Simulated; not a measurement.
# The cluster MgB6: reading failed and doubtful runs

Aim: try 3 inputs for the cluster MgB6 as typed, read how each ends, and find what has to change.

Computed with an electronic-structure code, Gaussian basis. Level: the settings change from run to run.

### 1 The geometry

An earlier PBE0-D4/def2-SVP relaxation fixed the geometry.

7 atoms, charge 0, spin multiplicity 1.

Atoms are counted from 1 here; the program's logs count them from 0.

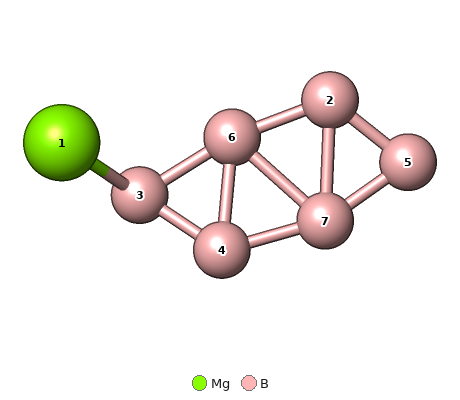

The structure; magnesium green, boron pink; atoms are numbered from 1 in the order of the file.

Geometry (Å):

```
atom     x (Å)     y (Å)     z (Å)
 Mg1  -2.89479   0.16370   0.97383
  B2   1.38816   0.62052   0.74154
  B3  -1.52970   0.32382  -0.63524
  B4  -0.47070  -0.78179  -0.82067
  B5   2.47790  -0.20457   0.06631
  B6  -0.08818   0.61395   0.13246
  B7   1.11731  -0.73562  -0.45824
```

### 2 Try 1

Contents of in.yaml:

```yaml
crystal:
  periodic: [false, false, false]
  atoms:
    - {symbol: Mg, position_ang: [-2.894788, 0.163695, 0.973834]}
    - {symbol: B, position_ang: [1.388163, 0.620519, 0.741535]}
    - {symbol: B, position_ang: [-0.470703, -0.731787, -0.770669]}
    - {symbol: B, position_ang: [-0.470703, -0.781787, -0.820669]}
    - {symbol: B, position_ang: [2.477901, -0.204573, 0.066310]}
    - {symbol: B, position_ang: [-0.088176, 0.613951, 0.132460]}
    - {symbol: B, position_ang: [1.117306, -0.735618, -0.458243]}
basis:
  gaussian: {orbitals: 6-31G, point_charges: [{charge: -1.00, position_ang: [5.299, -0.522, 0.126]}]}
hamiltonian: {xc: {name: r2SCAN0}, dispersion: d4}
accuracy: high
scf: {omitted_lower_state_checks: [starts]}
output: {forces: true}
```

Started as:

```
$ dft run in.yaml --threads 4 --pin off --events-out ev --progress --plain --max-ram 8704MiB
```

Output:

```text
Functional definition: r2SCAN0
  name "r2SCAN0"
  cite "Bursch, Neugebauer, Ehlert & Grimme, J. Chem. Phys. 156, 134105 (2022) doi:10.1063/5.0086040"
  cite "Furness, Kaplan, Ning, Perdew & Sun, J. Phys. Chem. Lett. 11, 8208 (2020) doi:10.1021/acs.jpclett.0c02405"
  cite "Furness, Kaplan, Ning, Perdew & Sun, J. Phys. Chem. Lett. 11, 9248 (2020) doi:10.1021/acs.jpclett.0c03077"
  parent r2scan
  parameter a = 0.25
  parameter k0 = 0.174
  parameter k1 = 0.065
  parameter a1 = 4.9479
  exchange = (1 - a)*r2scan_x(k0 = k0, k1 = k1, a1 = a1) + a*exact_x
  correlation = r2scan_c
these checks for a lower state are left out or cut short: starts
1579 factors; integrals over basis functions are off by at most 3.6e-9 eV
mean field evaluation 1: about -5673.5461 eV, gradient 7.3e1 eV
mean field evaluation 2: about -5615.7544 eV, gradient 1.2e2 eV
mean field evaluation 4: about -5685.1876 eV, gradient 1.7e1 eV
mean field evaluation 8: about -5686.4692 eV, gradient 7.1e-1 eV
mean field evaluation 16: about -5687.5939 eV, gradient 4.7e-4 eV
mean field -5687.59392280 eV, -209.0152214732 hartree, gradient 6.8e-8 eV, S^2 0.000000; 0 other end points of the search recorded, 1 dependent functions left out
the calculation of the forces begins
reference -5687.59392339 eV, -209.0152214948 hartree; 21, 21 occupied and 45, 45 virtual orbitals, 1579 factors
Total energy: -5687.67972620 eV, -209.0183746900 hartree
Atom 0 at    -2.894788     0.163695     0.973834 Å, force     0.933424    -0.353349    -0.824924 eV/Å
Atom 1 at     1.388163     0.620519     0.741535 Å, force    -1.080858     0.242789    -0.566380 eV/Å
Atom 2 at    -0.470703    -0.731787    -0.770669 Å, force    -3.515453 48877.922727 48849.022814 eV/Å
Atom 3 at    -0.470703    -0.781787    -0.820669 Å, force     5.235563 -48882.588639 -48851.589676 eV/Å
Atom 4 at     2.477901    -0.204573     0.066310 Å, force     1.655010    -2.259994    -0.959057 eV/Å
Atom 5 at    -0.088176     0.613951     0.132460 Å, force     0.619677     4.551844     4.729584 eV/Å
Atom 6 at     1.117306    -0.735618    -0.458243 Å, force    -2.988481     2.408258     0.248140 eV/Å
Dipole moment:     1.739499    -0.360972    -0.545880 e Å
Checks for a lower state left out: starts
```

It took 9 s on 4 threads of Intel Xeon at 2.70GHz, shared host.

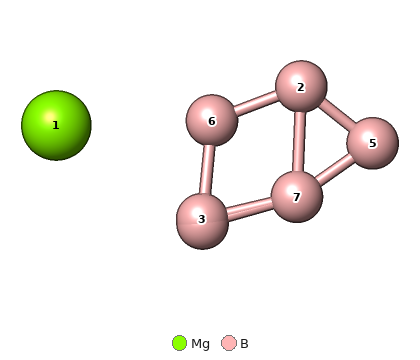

The geometry of this input.

Diagnosis: The run converged, but a converged run isn't a right one. One atom was put on top of another. The shortest distance is 0.07 Å (B3–B4), against 1.52 Å in the relaxed molecule. Its energy is no property of the relaxed molecule. To mend it, restore the atom's position, and remove the point charge.

### 3 Try 2

Contents of in.yaml:

```yaml
crystal:
  periodic: [false, false, false]
  atoms:
    - {symbol: Mg, position_ang: [-2.890401, 0.183185, 0.945094]}
    - {symbol: B, position_ang: [1.231892, 0.712357, 0.799904]}
    - {symbol: B, position_ang: [-1.337404, 0.142642, -0.720510]}
    - {symbol: B, position_ang: [-0.426632, -0.785687, -0.775318]}
    - {symbol: B, position_ang: [2.554051, -0.198641, -0.002323]}
    - {symbol: B, position_ang: [-0.139798, 0.474802, 0.184896]}
    - {symbol: B, position_ang: [1.036445, -0.609414, -0.496653]}
basis:
  gaussian: {orbitals: def2-TZVPPP}
hamiltonian: {xc: {name: r2SCAN}}
scf: {omitted_lower_state_checks: [starts]}
output: {forces: true}
```

Launched as before.

Output:

```text
Error: <dir> can't be read: No such file or directory (os error 2)
```

It took 0.05 s on 4 threads of Intel Xeon at 2.70GHz, shared host.

Diagnosis: Nothing was computed: the input was turned down at the start. The line that matters: «<dir> can't be read: No such file or directory (os error 2)» The basis set isn't in the library under that name. Remedy: choose a basis that the program's library holds for every element. Its coordinates are also moved off the relaxed structure.

### 4 Try 3

Contents of in.yaml:

```yaml
crystal:
  periodic: [false, false, false]
  atoms:
    - {symbol: Mg, position_ang: [-2.894788, 0.163695, 0.973834]}
    - {symbol: B, position_ang: [1.388163, 0.620519, 0.741535]}
    - {symbol: B, position_ang: [-1.529703, 0.323823, -0.635238]}
    - {symbol: B, position_ang: [-0.470703, -0.781787, -0.820669]}
    - {symbol: B, position_ang: [2.477901, -0.204573, 0.066310]}
    - {symbol: B, position_ang: [-0.088176, 0.613951, 0.132460]}
    - {symbol: B, position_ang: [1.117306, -0.735618, -0.458243]}
basis:
  gaussian: {orbitals: ANO-RCC-VTZP}
hamiltonian: {xc: {name: HF}}
correlation: {method: mp2, frozen_orbitals: {Mg: 0}}
scf: {omitted_lower_state_checks: [starts]}
output: {forces: true}
```

The command is unchanged.

Output:

```text
Functional definition: HF
  name "HF"
  cite "Fock, Z. Phys. 61, 126 (1930) doi:10.1007/BF01340294"
  parent pbe
  exchange = exact_x
  correlation = 0
these checks for a lower state are left out or cut short: starts
Error: "frozen_orbitals" has no count for B
```

Wall time 0.1 s (4 threads of Intel Xeon at 2.70GHz, shared host).

**Diagnosis.** Refused before any calculation. Frozen orbitals are typed for one element alone, and the program wants a count for each. Cure: leave frozen_orbitals out, or give every element a count that its core really has.

### 5 How the tries ended

```csv
try,level,ended,cause,time
1,r2SCAN0/6-31G,converged,one atom was put on top of another,9 s
2,r2SCAN/def2-TZVPPP,refused,the basis set isn't in the library under that name,0.05 s
3,MP2/ANO-RCC-VTZP,refused,"frozen orbitals are typed for one element alone, and the program wants a count for each",0.1 s
```

**Reading.** 1 converged, 2 refused. A refusal costs next to no computing time. The dangerous case is the input that converges on a wrong geometry, charge, spin, basis or grid: often only a look at the input shows it.
